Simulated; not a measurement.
# Relaxation around Cl on the O site in Al₂O₃

Cl on the O site in Al₂O₃, a crystal with space group R3̄c: charge state −1, in a supercell of 80 atoms. The atoms were relaxed with PBEsol.

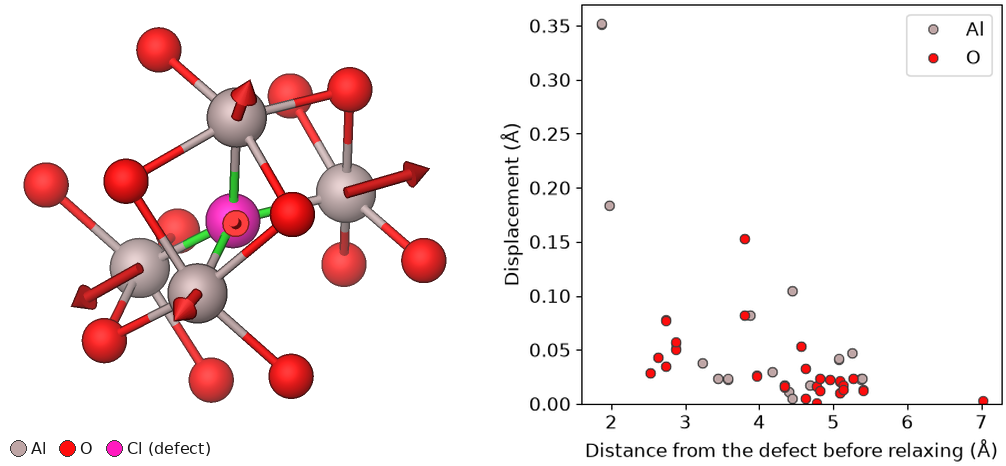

Left: the surroundings of the defect before relaxing, with arrows 4 times as long as the displacements. Right: how far each other atom moves.

The nearest neighbours of the Cl atom are four Al. Their distance from it grows from 1.92 to 2.20 Å on average. Cl itself leaves the site's centre by 0.16 Å. The largest displacement of another atom is 0.35 Å; beyond 4.8 Å, half the shortest distance between a defect and its periodic image, no atom moves by more than 0.05 Å.

The run (relaxation of atoms, PBEsol, Al32ClO47, 80 atoms, charge -1, k-mesh 1×1×1, cutoff 420 eV) took 49 s on 4 threads of Arm Neoverse V1, shared host.
